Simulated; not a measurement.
# ZnS: Seebeck coefficient against doping

Wurtzite-2H (ZnS) in the hexagonal space group P6₃mc, with a = 3.738 Å and c = 6.143 Å. The bands were computed in the unnamed code with r²SCAN on 18 × 18 × 8 k-points. The Boltzmann equation is solved for rigid bands with a constant relaxation time τ. The cell was relaxed with LDA.

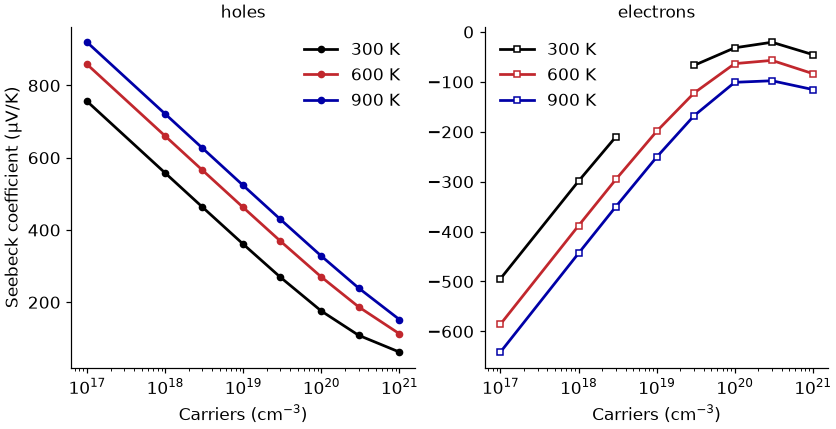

With 10²⁰ carriers per cm³ at 300 K, holes give 176 µV/K and electrons −32 µV/K. The density-of-states masses at 300 K, all valleys counted, are 1.6 m_e for holes and 0.22 m_e for electrons; the heavier side has the larger |S|. At every doping shown |S| is larger at 900 K than at 300 K. Points that the mesh of k-points doesn't resolve are missing. ZnS usually takes another structure.

Measured cost of this study's runs, whether or not they are used above (unnamed code, r2SCAN, ZnS, 4 atoms, k-mesh 9×9×6, cutoff 500 eV), all on 2 threads of Intel Xeon at 2.60GHz (Ice Lake), shared host:

| run | dense mesh | runs | wall time |
| --- | --- | --- | --- |
| SCF | – | 1 | 7 s |
| SCF, dense-mesh levels and bands, from a saved state | 18×18×8 | 1 | 22 s |
| SCF and states at listed k-points, from a saved state | – | 3 | 7.2 to 22 s each |
